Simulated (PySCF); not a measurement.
# H2CO (formaldehyde) at PBE0/def2-TZVPP

What is the vertical ionisation energy of H2CO (formaldehyde) at PBE0/def2-TZVPP? The job is set up through a Python script.

Program for the calculation: PySCF 2.14.0.

1 further run of the same task is left out (set aside as unsound or not needed). Runs told in other sessions of the task aren't counted.

**The experiment to reproduce.**

NIST CCCBDB quotes, for the gas: vertical ionisation energy 10.88 eV; dipole moment 2.33 D.

How close the calculation comes is told below.

## 1. Starting point

H2CO: 4 atoms, total charge 0, spin state singlet. SMILES: `C=O`. The shape is that of a PBE0-D4/def2-TZVP optimisation.

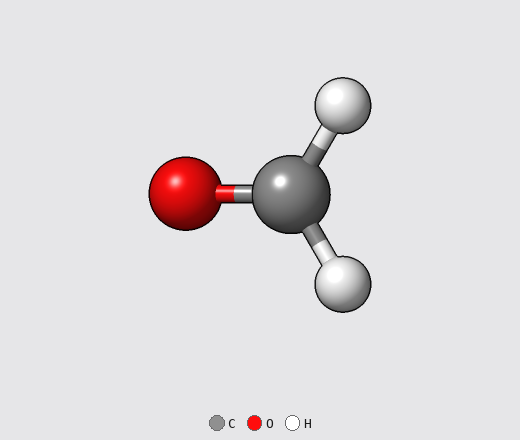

The structure, seen from a chosen angle (carbon grey, oxygen red, hydrogen white).

## 2. The energy at PBE0/def2-TZVPP

File input.py:

```python
from pyscf import gto, dft

mol = gto.Mole()
mol.atom = '''
C     -0.005291    -0.004157    -0.006236
O      1.307690     1.028767     1.514238
H     -1.029523     1.057680    -1.493829
H     -0.272687    -2.082289    -0.014173
'''
mol.max_memory = 1860
mol.verbose = 3
mol.basis = 'def2-tzvpp'
mol.unit = 'bohr'
mol.build()

mf = dft.RKS(mol)
mf.xc = 'pbe0'
mf.grids.level = 5
mf.conv_tol = 1e-10
mf.kernel()
if not mf.converged:
    mf = mf.newton().run(mf.mo_coeff, mf.mo_occ)

energy = mf.e_tot
print(f'total energy: {energy:.8f} hartree')
```

On the command line:

```bash
OMP_NUM_THREADS=1 python input.py
```

The log of the run:

```text
converged SCF energy = -114.419334953435
total energy: -114.41933495 hartree
```

It took 7.5 s on 1 thread of Arm Neoverse V1, shared host; peak memory 0.42 GiB.

## 3. The doublet cation, same level

File run.py:

```python
from pyscf import gto, dft

mol = gto.M(
    atom='C -0.002800 -0.002200 -0.003300; O 0.692000 0.544400 0.801300; H -0.544800 0.559700 -0.790500; H -0.144300 -1.101900 -0.007500',
    spin=1,
    basis='def2-tzvpp',
    max_memory=1860,
    verbose=3,
    charge=1,
)

mf = dft.UKS(mol, xc='pbe0')
mf.grids.level = 5
mf.conv_tol = 1e-10
mf.kernel()
if not mf.converged:
    mf = mf.newton().run(mf.mo_coeff, mf.mo_occ)

etot = mf.e_tot
print('Final energy', etot)
```

On the command line:

```bash
OMP_NUM_THREADS=1 python run.py
```

The log of the run:

```text
converged SCF energy = -114.024347991076  <S^2> = 0.75955564  2S+1 = 2.0095329
Final energy -114.02434799107618
```

Wall time 17 s (1 thread of Arm Neoverse V1, shared host); peak memory 0.44 GiB.

## 4. Results

At PBE0/def2-TZVPP:

| quantity | value |
| --- | --- |
| singlet H2CO: total energy | -114.41933 Eh |
| singlet H2CO: dipole moment | 2.31 D |
| singlet H2CO: HOMO energy | -7.82 eV |
| singlet H2CO: LUMO energy | -1.25 eV |
| singlet H2CO: HOMO–LUMO gap | 6.56 eV |
| doublet cation: total energy | -114.02435 Eh |
| doublet cation: HOMO energy (highest over α and β) | -19.26 eV |
| doublet cation: LUMO energy (lowest over α and β) | -13.68 eV |
| doublet cation: ⟨S²⟩ | 0.760 |
| vertical ionisation energy (to the doublet cation) | 10.748 eV |

In words: The vertical ionisation energy comes to 10.75 eV (1037 kJ/mol). −ε(HOMO) before ionisation, 7.82 eV, is 2.93 eV below this ionisation energy. The measured vertical value is 10.88 eV (NIST CCCBDB): this level is 0.13 eV (1.2 %) too low. Mulliken charges (singlet H2CO) run from -0.25 on O2 to +0.12 on C1. At PBE0/def2-TZVPP: The measured dipole moment is 2.33 D (NIST CCCBDB); the computed value is 0.02 D (0.9 %) too low. Mulliken charges (doublet cation) run from +0.21 on O2 to +0.31 on C1; they depend strongly on the basis.
